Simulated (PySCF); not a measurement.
# revPBE/def2-TZVP run of GeH4 (germane)

What is the vertical ionisation energy of GeH4 (germane) at revPBE/def2-TZVP? The job is set up through a Python script.

The calculation is run with PySCF 2.14.0.

3 further runs of the same task are left out: 3 set aside as unsound or not needed. Runs told in other sessions of the task aren't counted.

**1. The system as given**

GeH4: 5 atoms, total charge 0, spin state singlet. As SMILES, `[GeH4]`. The coordinates come from a PBE0-D4/def2-TZVP relaxation.

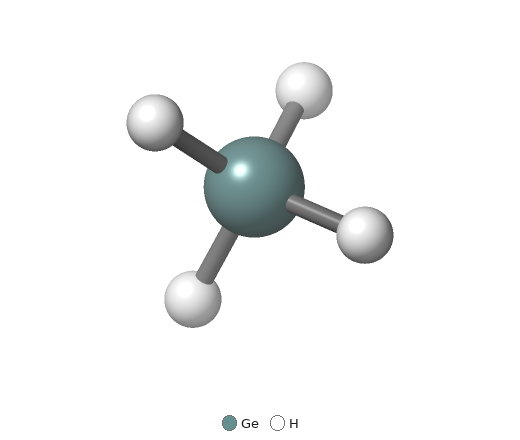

The structure, seen from a chosen angle (germanium teal, hydrogen white).

**2. The energy at revPBE/def2-TZVP**

Contents of mol.xyz:

```xyz
5
GeH4
Ge     0.000100     0.000100     0.000000
H      1.148100    -0.756300     0.680600
H     -1.238800    -0.030000     0.904200
H     -0.329200    -0.669100    -1.340600
H      0.419800     1.455400    -0.244100
```

Contents of run.py:

```python
from pyscf import gto, dft

system = gto.M(
    atom='mol.xyz',
    basis='def2-tzvp',
    max_memory=1860,
    charge=0,
    verbose=4,
    spin=0,
)

mf = dft.RKS(system)
mf.xc = 'revpbe'
mf.conv_tol = 1e-10
mf.grids.level = 5
mf.kernel()
if not mf.converged:
    mf = mf.newton().run(mf.mo_coeff, mf.mo_occ)

e_final = mf.e_tot
print(f'total energy: {e_final:.8f} hartree')
```

Launch:

```bash
OMP_NUM_THREADS=1 python run.py
```

Output:

```text
PySCF version 2.14.0

[INPUT] num. atoms = 5
[INPUT] num. electrons = 36
[INPUT] charge = 0
[INPUT] spin (= nelec alpha-beta = 2S) = 0
[INPUT] symmetry False subgroup None
[INPUT] Mole.unit = angstrom
[INPUT] Symbol           X                Y                Z      unit          X                Y                Z       unit  Magmom
[INPUT]  1 Ge     0.000100000000   0.000100000000   0.000000000000 AA    0.000188972612   0.000188972612   0.000000000000 Bohr   0.0
[INPUT]  2 H      1.148100000000  -0.756300000000   0.680600000000 AA    2.169594563613  -1.429199868009   1.286147600379 Bohr   0.0
[INPUT]  3 H     -1.238800000000  -0.030000000000   0.904200000000 AA   -2.340992723111  -0.056691783737   1.708690361832 Bohr   0.0
[INPUT]  4 H     -0.329200000000  -0.669100000000  -1.340600000000 AA   -0.622097840207  -1.264415749946  -2.533366842592 Bohr   0.0
[INPUT]  5 H      0.419800000000   1.455400000000  -0.244100000000 AA    0.793307027092   2.750307401692  -0.461282147006 Bohr   0.0

nuclear repulsion = 45.4204242212624
number of shells = 32
number of NR pGTOs = 132
number of NR cGTOs = 72
basis = def2-tzvp
ecp = {}

******** <class 'pyscf.dft.rks.RKS'> ********
method = RKS
initial guess = minao
damping factor = 0
level_shift factor = 0
DIIS = <class 'pyscf.scf.diis.CDIIS'>
diis_start_cycle = 1
diis_space = 8
diis_damp = 0
SCF conv_tol = 1e-10
SCF conv_tol_grad = None
SCF max_cycles = 50
direct_scf = True
direct_scf_tol = 1e-13
XC library pyscf.dft.libxc version 7.0.0
    S. Lehtola, C. Steigemann, M. J.T. Oliveira, and M. A.L. Marques.,  SoftwareX 7, 1–5 (2018)
XC functionals = revpbe
    Y. Zhang and W. Yang.,  Phys. Rev. Lett. 80, 890 (1998)
    J. P. Perdew, K. Burke, and M. Ernzerhof.,  Phys. Rev. Lett. 77, 3865 (1996)
    J. P. Perdew, K. Burke, and M. Ernzerhof.,  Phys. Rev. Lett. 78, 1396 (1997)
radial grids:
    Treutler-Ahlrichs [JCP 102, 346 (1995); DOI:10.1063/1.469408] (M4) radial grids

becke partition: Becke, JCP 88, 2547 (1988); DOI:10.1063/1.454033
pruning grids: <function nwchem_prune>
grids dens level: 5
symmetrized grids: False
atomic radii adjust function: <function treutler_atomic_radii_adjust>
small_rho_cutoff = 0
Set gradient conv threshold to 1e-05
Initial guess from minao.
tot grids = 138896
init E= -2078.45137525035
  HOMO = -0.336201267768129  LUMO = -0.00491825606094576  gap/eV = 9.01467
cycle= 1 E= -2079.18376675343  delta_E= -0.732  |g|= 0.803  |ddm|= 1.51
  HOMO = -0.309630162769686  LUMO = 0.00325769998518766  gap/eV = 8.51411
cycle= 2 E= -2079.14919370825  delta_E= 0.0346  |g|= 1.05  |ddm|= 0.616
  HOMO = -0.297644853640769  LUMO = 0.0143517197754628  gap/eV = 8.48986
cycle= 3 E= -2079.22555183508  delta_E= -0.0764  |g|= 0.0346  |ddm|= 0.402
  HOMO = -0.307045598804906  LUMO = 0.00864173881619479  gap/eV = 8.59029
cycle= 4 E= -2079.22585487209  delta_E= -0.000303  |g|= 0.00976  |ddm|= 0.0559
  HOMO = -0.306136326887621  LUMO = 0.00925032515038016  gap/eV = 8.58211
cycle= 5 E= -2079.22588322373  delta_E= -2.84e-05  |g|= 0.000955  |ddm|= 0.013
  HOMO = -0.305934113794794  LUMO = 0.00935995409821544  gap/eV = 8.57959
cycle= 6 E= -2079.22588353616  delta_E= -3.12e-07  |g|= 4.1e-05  |ddm|= 0.00108
  HOMO = -0.305928986384014  LUMO = 0.00936259974630804  gap/eV = 8.57952
cycle= 7 E= -2079.22588353634  delta_E= -1.88e-10  |g|= 3.25e-06  |ddm|= 3.83e-05
  HOMO = -0.305928957830463  LUMO = 0.0093626445679762  gap/eV = 8.57952
cycle= 8 E= -2079.22588353634  delta_E= -9.09e-13  |g|= 4.76e-07  |ddm|= 3.04e-06
  HOMO = -0.305928876573505  LUMO = 0.00936264273976573  gap/eV = 8.57952
Extra cycle  E= -2079.22588353635  delta_E= -5.91e-12  |g|= 4.62e-07  |ddm|= 1.04e-06
converged SCF energy = -2079.22588353635
total energy: -2079.22588354 hartree
```

It took 7.8 s on 1 thread of Arm Neoverse V1, shared host; peak memory 0.35 GiB.

**3. The doublet cation, same level**

Contents of geometry.xyz:

```xyz
5

Ge     0.000100     0.000100     0.000000
H      1.148100    -0.756300     0.680600
H     -1.238800    -0.030000     0.904200
H     -0.329200    -0.669100    -1.340600
H      0.419800     1.455400    -0.244100
```

Contents of calc.py:

```python
from pyscf import gto, dft

mol = gto.M(
    atom='geometry.xyz',
    max_memory=1860,
    spin=1,
    charge=1,
    basis='def2-tzvp',
    verbose=4,
)

mf = dft.UKS(mol, xc='revpbe')
mf.conv_tol = 1e-10
mf.grids.level = 5
mf.kernel()
if not mf.converged:
    mf = mf.newton().run(mf.mo_coeff, mf.mo_occ)

etot = mf.e_tot
print(f'total energy: {etot:.8f} hartree')
```

Launch:

```bash
OMP_NUM_THREADS=1 python calc.py
```

Output:

```text
PySCF version 2.14.0

[INPUT] num. atoms = 5
[INPUT] num. electrons = 35
[INPUT] charge = 1
[INPUT] spin (= nelec alpha-beta = 2S) = 1
[INPUT] symmetry False subgroup None
[INPUT] Mole.unit = angstrom
[INPUT] Symbol           X                Y                Z      unit          X                Y                Z       unit  Magmom
[INPUT]  1 Ge     0.000100000000   0.000100000000   0.000000000000 AA    0.000188972612   0.000188972612   0.000000000000 Bohr   0.0
[INPUT]  2 H      1.148100000000  -0.756300000000   0.680600000000 AA    2.169594563613  -1.429199868009   1.286147600379 Bohr   0.0
[INPUT]  3 H     -1.238800000000  -0.030000000000   0.904200000000 AA   -2.340992723111  -0.056691783737   1.708690361832 Bohr   0.0
[INPUT]  4 H     -0.329200000000  -0.669100000000  -1.340600000000 AA   -0.622097840207  -1.264415749946  -2.533366842592 Bohr   0.0
[INPUT]  5 H      0.419800000000   1.455400000000  -0.244100000000 AA    0.793307027092   2.750307401692  -0.461282147006 Bohr   0.0

nuclear repulsion = 45.4204242212624
number of shells = 32
number of NR pGTOs = 132
number of NR cGTOs = 72
basis = def2-tzvp
ecp = {}

[... 35 lines left out ...]
WARN: beta  nocc = 17  HOMO -0.336206648373341 >= LUMO -0.336201267768129
[... 90 lines left out ...]
converged SCF energy = -2078.78947918616  <S^2> = 0.75443826  2S+1 = 2.0044333
total energy: -2078.78947919 hartree
```

Wall time 32 s (1 thread of Arm Neoverse V1, shared host); peak memory 0.36 GiB.

**4. Results**

Level: revPBE/def2-TZVP.

| quantity | value |
| --- | --- |
| singlet GeH4: total energy | -2079.22588 Eh |
| singlet GeH4: dipole moment | 0.00 D |
| singlet GeH4: HOMO energy | -8.32 eV |
| singlet GeH4: LUMO energy | 0.25 eV |
| singlet GeH4: HOMO–LUMO gap | 8.58 eV |
| doublet cation: total energy | -2078.78948 Eh |
| doublet cation: HOMO energy (highest over α and β) | -15.59 eV |
| doublet cation: LUMO energy (lowest over α and β) | -15.46 eV |
| doublet cation: ⟨S²⟩ | 0.754 |
| vertical ionisation energy (to the doublet cation) | 11.875 eV |

In words: Removing an electron at fixed nuclei costs 11.88 eV (274 kcal/mol). The negative HOMO energy of the first species, 8.32 eV, lies 3.55 eV below that difference.
